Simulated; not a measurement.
**Single-point calculation, with input and output: SnS2**

System: SnS2 (slab, 9 atoms in the cell).
Method: DFT PBEsol+D3(BJ), scalar-relativistic, plane waves, PAW, no spin polarisation.

The structure derives from a Materials Project entry. It belongs to a series of runs on one base structure; here: clean surface. Figures and captions count atoms from 1; the log counts them from 0 in places.

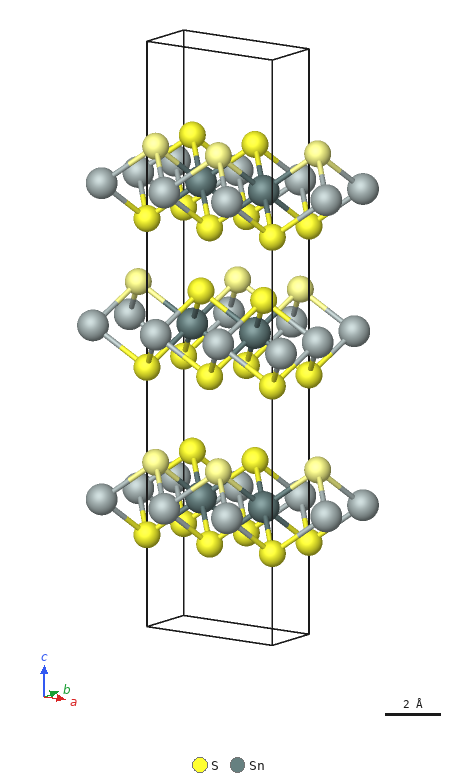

Fig. 1: The structure as given in the input (ball-and-stick view of the 2 × 1 repeat of the cell, with the vacuum cut short, seen slightly off an axis; neighbours outside the cell are drawn fainter).

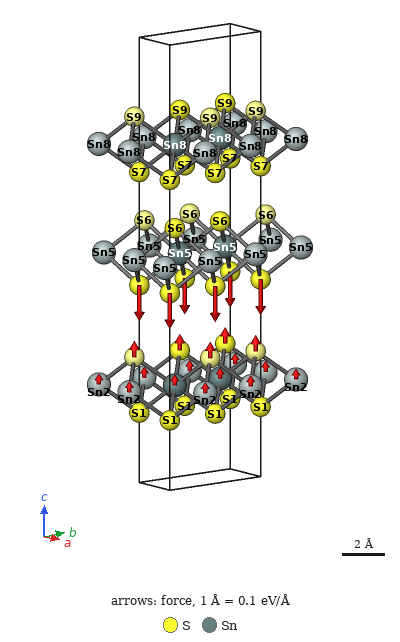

Fig. 2: Forces on the atoms as red arrows (ball-and-stick view of the 1 × 2 repeat of the cell, with the vacuum cut short, seen slightly off an axis; neighbours outside the cell are drawn fainter; atoms are numbered from 1 in the order of the input); the smallest are left out. The largest act on S4 (0.18 eV/Å); S3 (0.08 eV/Å); Sn2 (0.05 eV/Å). The geometry is not a stationary point of this energy.

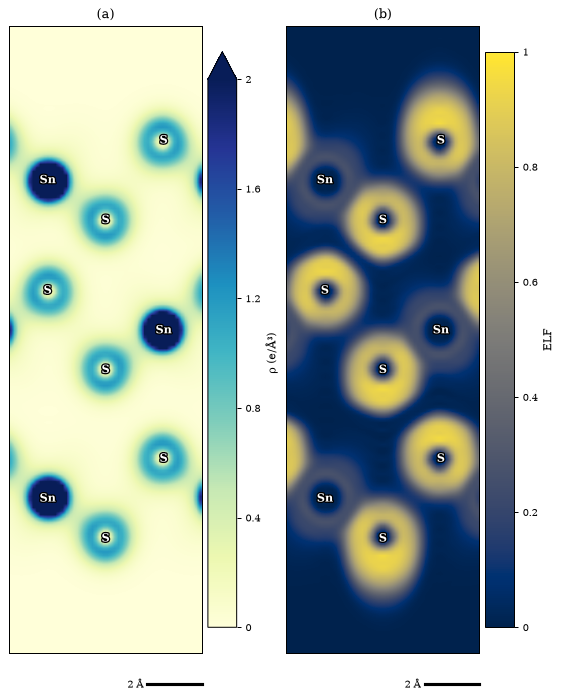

Fig. 3: (a) valence electron density; (b) ELF on the (110) plane of the calculation cell, a cut from vacuum to vacuum. Atoms in the plane: S and Sn. Sn–S (2.57 Å): ρ is about 0.45 e/Å³ halfway; the ELF is about 0.55 at the midpoint. The density dies away to nearly zero in the vacuum. In a PAW calculation such maps are meaningful between the atoms, not at the nuclei.

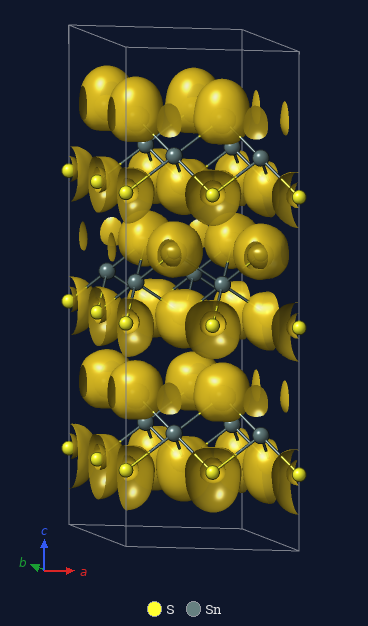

Fig. 4: Isosurface of the ELF at 0.7 (yellow), seen slightly off an axis. Only the valence region is drawn (cores and ρ < 0.01 e/Å³ removed). Sticks mark near contacts. Counts are for one cell; the picture repeats the cell along the surface.  Values along the shortest contacts: Sn–S (2.57 Å): the ELF is about 0.55 at the midpoint.

The input and output of the run follow.

### The input
```yaml
crystal:
  lattice:
    - [3.67584688, 0.0, 0.0]
    - [-1.83792344, 3.18337678, 0.0]
    - [0.0, 0.0, 33.2610128483]
  atoms:
    - { symbol: S, position: [0.0, 0.0, 0.2705870696] }
    - { symbol: Sn, position: [0.6666666667, 0.3333333333, 0.3145185697] }
    - { symbol: S, position: [0.3333333333, 0.6666666665, 0.3584395998] }
    - { symbol: S, position: [0.0, 0.0, 0.4560737299] }
    - { symbol: Sn, position: [0.3333333333, 0.6666666665, 0.4996793827] }
    - { symbol: S, position: [0.6666666667, 0.3333333333, 0.5434157237] }
    - { symbol: S, position: [0.0, 0.0, 0.6209691067] }
    - { symbol: Sn, position: [0.6666666667, 0.3333333333, 0.6648540666] }
    - { symbol: S, position: [0.3333333333, 0.6666666665, 0.7086201227] }
basis:
  ecutwfc: 420.0
  fft_grid_basis: typed
kpoints:
  mp_grid: { grid: [18, 18, 1] }
hamiltonian:
  xc: pbesol
  dispersion: d3bj
  pseudopotentials: { kind: paw }
scf:
  occupations: { method: gaussian, width: 0.05 }
output:
  forces: true
  eigenvalues: true
  band_densities:
    - { e_range: [-2.6, -1.8] }
    - { e_range: [-1.8, -1.2] }
    - { e_range: [-1.2, -0.85] }
    - { e_range: [-0.85, 0.0] }
    - { e_range: [0.0, 0.85] }
    - { e_range: [0.85, 1.2] }
    - { e_range: [1.2, 1.8] }
    - { e_range: [1.8, 2.4] }
  band_residual_tolerance: 1.0e-05
  write_potential: true
  elf: true
  write_density: true
  volumetric_format: npy
efield:
  axis: 3
  dipole_correction: true
  ramp_width: 0.04
checkpoint:
  read: start.run
  write: ck
  compress: false
  write_wavefunctions: false
  write_every: 100000
```

Run as:
```bash
dft run input.yaml --threads 1 --pin off --max-ram 2211MiB --backend cpu --events-out ev --progress --plain --runs-dir out
```

### Log
```
Engine: dft, aarch64-unknown-linux-gnu
Pseudopotentials: kind: paw
Pseudopotential: S, paw, valence charge 6, recommended cutoff 420 eV (normal), S.paw
Pseudopotential: Sn, paw, valence charge 14, recommended cutoff 420 eV (normal), Sn.paw
Functional definition: PBEsol
  exchange = pbesol_x
  correlation = pbesol_c
Crystal: 9 atoms, lattice volume = 389.207 Å³
Basis set: ecut = 420 eV, 7575 PW (Γ), exchange–correlation on 50×50×450 points (8 copies of the dense FFT grid, shifted against one another)
Bands: 48, of which v1, the nominal top of the filled ones, is band 39 counted from 1 (38 counted from 0)
Symmetry: 6 space group operations
Space group: P3m1 (ITA 156), of the structure as read, at distance tolerance 7.3e-5 Å
k-points: 37 of 324 (time reversal used)
Non-local potential: S, projectors of the file, l = 0: 2, l = 1: 2, l = 2: 2
Non-local potential: Sn, projectors of the file, l = 0: 2, l = 1: 2, l = 2: 2, l = 3: 2
PAW form: soft (Blöchl's): semilocal exchange-correlation on the pseudo side does not see the compensation charge
PAW frozen core: S, regenerated for the run's functional, and the local potential with it (the file was generated under x = pbe(κ = 0.804, μ = 0.2195149727645171), c = pbe(β = 0.06672455060314922))
PAW frozen core: Sn, regenerated for the run's functional, and the local potential with it (the file was generated under x = pbe(κ = 0.804, μ = 0.2195149727645171), c = pbe(β = 0.06672455060314922))
PAW one-centre angular grid: S, 110 points (default); XC on 64 Gauss nodes
PAW one-centre angular grid: Sn, 590 points (default); XC on 64 Gauss nodes
Initial density: read from a saved state, or passed on in memory by an earlier SCF of this step, an earlier step, the calling program or the single point that the run made first
Stability of the state it starts from, as read at its close in the unpolarized treatment: not read negative (Ritz values of 1 − χ₀K, real part plus size of imaginary part, from 1.0 to 1.1, by its mixing steps under the symmetry group of the SCF that read it)
Initial wavefunctions: pseudopotential atomic-orbital guess
Functional: x = pbesol(κ = 0.804, μ = 0.12345679012345678), c = pbesol(β = 0.046)
iter 1 solved again at ethr=1.25e-6 eV; its pass at ethr=3.10e-3 eV (dr2=9.73e-4 eV) is discarded
SCF iter   1: F=—  HF=-23164.641703 eV  |F-HF|=—  |Δ(HF+E_count)|=         —  Δρ=8.49e-6  dr2=3.76e-7  ethr=1.25e-6  p=0.003 e·Å  D=1.25e-3 V/Å  ΔV_dip=-0.04 eV  dr2_dipole=5.47e-9  V_vac-E_F(+/−)=5.96/6.00 eV  ⟨swp⟩=4.4  Hψ=14741  notcnv=0
efield: sawtooth ramp at fractional position 0.9800 (handed on by an earlier solve), width 0.0400; the density the first Hamiltonian is built on has a dipole p = 0.003 e·Å; the dipole correction subtracts the counter field D = 1.25e-3 V/Å, which shifts the + side's vacuum level by -0.04 eV against the − side's; the planar-averaged density in the ramp window peaks in size at 3.5e-8 e/Å³
eigensolver tolerance schedule: the retry pair's looser diagonalisation over-reported the residual by 2587.20 of it (diagonalisation noise at an unbounded share of the residual, at the tolerance the schedule requests for it); recorded, not acted on — ethr = c·dr2/N_el stays at c = 1.0e-1
preconditioner: auto → Resta (q_TF=auto, 2.087 Å⁻¹)  ε∞=2.2  [insulator: Δε(μ)=1.172 eV  Ē_g=15.455 eV  σ=0.050 eV  W_gap=1.00  n_scr=64 (ndim 8)  ℏωp=16.6 eV  f_vac=0.469  D(μ)=0.00/eV (n_scr^D=0)  ε∞_Penn≈2.2  vacuum switching on, ρ_ref=1.7e-2 e/Å³]
SCF iter   2: F=—  HF=-23164.641633 eV  |F-HF|=—  |Δ(HF+E_count)|=   7.00e-5  Δρ=3.13e-6  dr2=6.72e-8  ethr=1.28e-10  p=0.003 e·Å  D=1.27e-3 V/Å  ΔV_dip=-0.04 eV  dr2_dipole=3.60e-9  V_vac-E_F(+/−)=5.96/6.00 eV  ⟨swp⟩=22.6  Hψ=20573  notcnv=0
SCF iter   3: F=-23164.641633 eV  HF=-23164.641633 eV  |F-HF|=3.85e-8  |Δ(HF+E_count)|=   5.12e-9  Δρ=1.87e-6  dr2=4.01e-8  ethr=8.62e-11  p=0.003 e·Å  D=1.25e-3 V/Å  ΔV_dip=-0.04 eV  dr2_dipole=7.36e-9  V_vac-E_F(+/−)=5.96/6.00 eV  ⟨swp⟩=13.4  Hψ=14147  notcnv=0
SCF 1 converged in 3 iterations: F = -23164.641633 eV  dr2 = 4.01e-8
  greatest PAW one-centre occupation: 0.994 electrons in one spin orbital (limit 2), on the Sn atom at site 4 (counted from 0), in its partial waves of l = 2
WARN: The output density's exchange-correlation potential varies sharply where the density is thin. Do not read a vacuum level from v_tot or v_xc, or from such a field of the output density. On a cell that repeats whose density bears no net charge and no dipole along the vacuum's axis use v_es (v_loc + v_h of the components); under efield.dipole_correction with no amplitude use v_es + v_field, which holds any external_charges[].barrier, or the levels of the report's work_function block, which leave it out; under a non-zero efield.amplitude the vacuum is tilted and has no level; on a cell that repeats and bears such a dipole with no correction it is tilted too, and efield.dipole_correction with no amplitude gives each side of its ramp a level where efield: is served; in a cell that repeats whose density bears a net charge (total_charge, or a fill off its count) it is curved and has none; of a slab under crystal.periodic whose density bears no net charge use v_es, which has a level on each side, short of where the two are joined; of another it falls or rises all the way out and has none; of a slab beside external_charges read slab_vacuum_level instead, which it has where they leave it neutral. The grid or the basis barely resolves most such structure, and the values can differ between equally converged runs; as a rule a tighter scf.convergence.dr2_threshold does not remove it. Where the density itself ripples (under the LDA too) a higher basis.ecutwfc lessens it. The files hold the spikes' plane waves up to the density's cutoff. Files: v_tot_of_output_density and the like, and their columns of v_z.tsv (output.write_potential); v_xc_of_output_density and the like, and their columns of v_comp_z.tsv (output.write_potential_components). Measured: with its Gaussian average of σ = 0.25 Å subtracted twice, the exchange-correlation potential is over 0.1 eV at 19 of the grid points where the equally averaged density (valence and model cores) is under 1e-3 e/Å³, and 0.161 eV at the most among them, at an averaged density of 5.7e-9 e/Å³. The input density's (outcome.potential() and, of a run that writes arrays, v_tot and v_xc) is over 0.1 eV, so measured, at 3 points of its own thin density, 0.120 eV at the most. See output.write_potential in the manual, Limitations
SCF converged after 3 iterations
Free energy (F): -23164.641633 eV
Harris-Foulkes:  -23164.641633 eV  (|F-HF|=3.85e-8)
Internal energy: -23164.641633 eV  (E = F + TS)
E sigma→0 (E₀):  -23164.641633 eV
Fermi energy:    0.861481 eV
Dipole field:    D = 0.001335 V/Å  (p = 0.002872 e·Å, saw-weighted, corrected)
Work function:   Φ+ = 5.9567 eV   Φ− = 6.0011 eV
Levels:          The Fermi level and band energies are counted from a zero that moves with the ramp; work functions are not
--- Per-component energies (eV) ---
  E_band       = -845.588271
  E_kinetic    = 1201.432657
  E_local      = -67757.805535  (includes V_loc(G=0)·N_el)
  E_nonlocal   = 87.273844
  E_hartree    = 33776.838190
  E_xc         = -1708.025762
  E_vxc        = -808.039221  (∫ρ·V_xc dr)
  E_paw        = -15718.499352  (= ΣΔE_a)
  E_vpaw       = -1122.164322  (= ΣTr[D̂ρ^β])
  E_aug_tail   = 0.000008  (compensation charges beyond the density's cutoff)
  E_efield     = 0.000002  (sawtooth field / dipole correction)
  E_vefield    = 0.024196  (∫n·V_field dr)
  E_ewald      = 26955.138940
  E_disp       = -2.220840  (pairwise vdW)
  E_core_change = 1.226215  (= ΣΔE_core)
  E_smearing   = -0.000000  (= −TS)
  E_closure    = -0.000000  (closes the sum)
  Σ components = -23164.641633   (vs F -23164.641633, Δ=0.00e0)
--- Forces (eV/Å), atoms counted from 1 ---
  atom   1  S      0.00000000    -0.00000000     0.02133582
  atom   2  Sn     0.00000000     0.00000000     0.05302459
  atom   3  S     -0.00000000     0.00000000     0.08036142
  atom   4  S     -0.00000000     0.00000000    -0.17505439
  atom   5  Sn     0.00000000    -0.00000000    -0.00117799
  atom   6  S      0.00000000    -0.00000000     0.00223648
  atom   7  S      0.00000000    -0.00000000     0.00286069
  atom   8  Sn    -0.00000000     0.00000000     0.00644635
  atom   9  S     -0.00000000     0.00000000     0.00993813
  max |Σ_I F_I| component: 2.89e-5 eV/Å
--- Band table (eV; the first three rows and the last of 37) ---
  k-point 0: bands = ["-20.6717", "-20.6717", "-20.6327", "-20.6327", "-20.6324", "-20.6324", "-20.6311", "-20.6038", "-20.6038", "-20.5908", "-20.5907", "-20.5644", "-20.5644", "-20.5632", "-20.5632", "-13.5896", "-13.4242", "-13.3864", "-11.8412", "-11.5973", "-11.4642", "-5.3024", "-4.8389", "-4.4192", "-1.3906", "-0.7253", "-0.6337", "-0.6337", "-0.4944", "-0.4944", "-0.4645", "-0.4645", "-0.2066", "-0.2066", "-0.0874", "-0.0874", "-0.0611", "-0.0611", "0.0149", "2.1107", "2.5494", "3.0453", "3.5976", "3.7117", "3.7495", "5.2645", "5.2645", "5.3757"]
  k-point 1: bands = ["-20.6736", "-20.6699", "-20.6345", "-20.6343", "-20.6309", "-20.6306", "-20.6297", "-20.6050", "-20.6036", "-20.5894", "-20.5893", "-20.5656", "-20.5644", "-20.5643", "-20.5630", "-13.5553", "-13.3900", "-13.3524", "-11.8145", "-11.5722", "-11.4403", "-5.2943", "-4.8465", "-4.4499", "-1.4130", "-0.9617", "-0.8309", "-0.7631", "-0.7527", "-0.6116", "-0.6085", "-0.5823", "-0.3420", "-0.2174", "-0.1864", "-0.1687", "-0.0392", "-0.0090", "0.0841", "2.3260", "2.6865", "3.0886", "3.7876", "3.9147", "3.9529", "5.2673", "5.3241", "5.3437"]
  k-point 2: bands = ["-20.6796", "-20.6651", "-20.6404", "-20.6403", "-20.6259", "-20.6257", "-20.6257", "-20.6081", "-20.6029", "-20.5854", "-20.5853", "-20.5688", "-20.5675", "-20.5637", "-20.5623", "-13.4529", "-13.2883", "-13.2509", "-11.7369", "-11.4992", "-11.3712", "-5.2782", "-4.8800", "-4.5541", "-1.7047", "-1.5258", "-1.3891", "-1.1609", "-1.0095", "-0.8630", "-0.8328", "-0.8179", "-0.6327", "-0.5762", "-0.4118", "-0.1333", "0.0153", "0.0586", "0.1616", "2.7300", "2.9176", "3.0917", "4.2293", "4.3365", "4.3476", "5.2612", "5.3251", "5.5114"]
  k-point 36: bands = ["-20.6966", "-20.6965", "-20.6576", "-20.6574", "-20.6560", "-20.6559", "-20.6010", "-20.6009", "-20.5811", "-20.5627", "-20.5627", "-20.5604", "-20.5604", "-20.5410", "-20.5404", "-11.1465", "-11.1111", "-11.0705", "-11.0615", "-11.0308", "-11.0196", "-7.0228", "-7.0015", "-6.9460", "-3.8931", "-3.7537", "-3.7015", "-3.5660", "-3.5574", "-3.3840", "-3.1446", "-3.1153", "-3.0815", "-1.0656", "-0.6498", "-0.6488", "-0.5722", "-0.5635", "-0.1377", "2.7392", "2.7446", "2.8326", "5.7818", "6.1021", "6.1667", "6.2378", "6.2655", "6.9565"]
--- Band densities, each state counted as filled ---
  window                                       electrons  max residual (eV)  cut levels
  e_range: [-2.6, -1.8]                         3.833333             3.4e-9           0
  e_range: [-1.8, -1.2]                         6.148148             3.4e-9           0
  e_range: [-1.2, -0.85]                        4.549383             2.6e-9           0
  e_range: [-0.85, 0]                           1.154321             3.2e-9           0
  e_range: [0, 0.85]                            0.296296             1.2e-6           0
  e_range: [0.85, 1.2]                          0.648148             1.4e-6           0
  e_range: [1.2, 1.8]                           2.493827             2.4e-6           0
  e_range: [1.8, 2.4]                           2.561728             3.5e-6           0
```

### File band_densities.tsv
```
# window	n_electrons	max_residual_ev	n_cut_levels
# fermi_ev = 0.861481
# range_zeros_ev = 0.861481
# range_zeros_ev: from where a range's energies are measured, in spin up and in spin down where the run solves two channels
e_range_-2.6_-1.8	3.833333	3.397e-9	0
e_range_-1.8_-1.2	6.148148	3.435e-9	0
e_range_-1.2_-0.85	4.549383	2.579e-9	0
e_range_-0.85_0	1.154321	3.225e-9	0
e_range_0_0.85	0.296296	1.211e-6	0
e_range_0.85_1.2	0.648148	1.366e-6	0
e_range_1.2_1.8	2.493827	2.360e-6	0
e_range_1.8_2.4	2.561728	3.471e-6	0
```

### Results in brief

| quantity | value |
| --- | --- |
| outcome | converged |
| electrons treated | 78 |
| free energy | −23164.6416 eV |
| work function, top face | 5.96 eV |
| work function, bottom face | 6.00 eV |
| Fermi energy | 0.861 eV |
| gap on the k-point mesh | 1.17 eV |
| work function (upper face) | 5.96 eV |
| largest force (length of the vector) | 0.175 eV/Å |
| hardware | 1 thread of Arm Neoverse N1, 98 GiB of memory available, shared host |
| wall time | 3.3 min |
| peak memory | 0.75 GiB |

### Remarks

Notes on the run: the exchange-correlation potential is rough where the density is thin.
